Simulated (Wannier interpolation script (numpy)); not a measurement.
# Spin Hall conductivity of HfOs

HfOs (space group Pm3̄m, No. 221), a = 3.239 Å. PBE with spin–orbit coupling in the unnamed code, Wannier interpolation from 4 × 4 × 4 to 64 × 64 × 64 k-points, with Fermi occupations at 300 K. Here σ^z_xy means spin along z carried along x by a field along y, in units of (ħ/e) S/cm; papers that use ħ/2e print twice the number. In this cubic crystal one number holds for every such set of perpendicular axes, up to the sign.

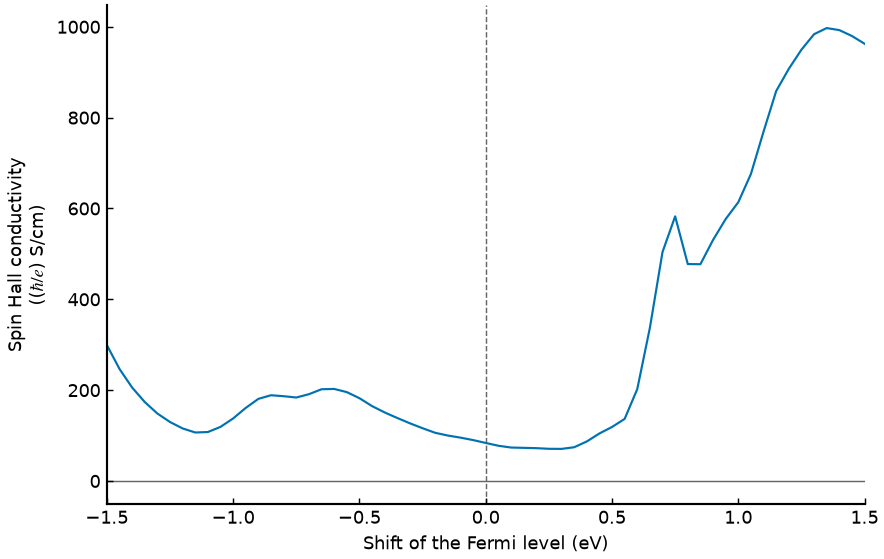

At the Fermi level the spin Hall conductivity is 84 (ħ/e) S/cm. Within 0.1 eV to either side it lies between 74 and 96 (ħ/e) S/cm. Over the range shown the sign stays the same. The curve lies farthest from zero at +1.35 eV, with 997 (ħ/e) S/cm. Other potentials or Wannier functions can move such values by a tenth or more. Small kinks in the curve can come from the finite mesh. The horizontal axis shifts the Fermi level through fixed bands, a rough stand-in for doping or alloying. This is the intrinsic part alone; skew scattering and side jump are left out.

Values given without a source come from calculations.

The run (Wannier interpolation script, sums over meshes up to 64×64×64, PBE, spin-orbit, HfOs, 2 atoms, k-mesh 4×4×4, cutoff 420 eV) took 43 s on 2 threads of Arm Neoverse V1, shared host. The earlier runs whose files it reads are not counted.
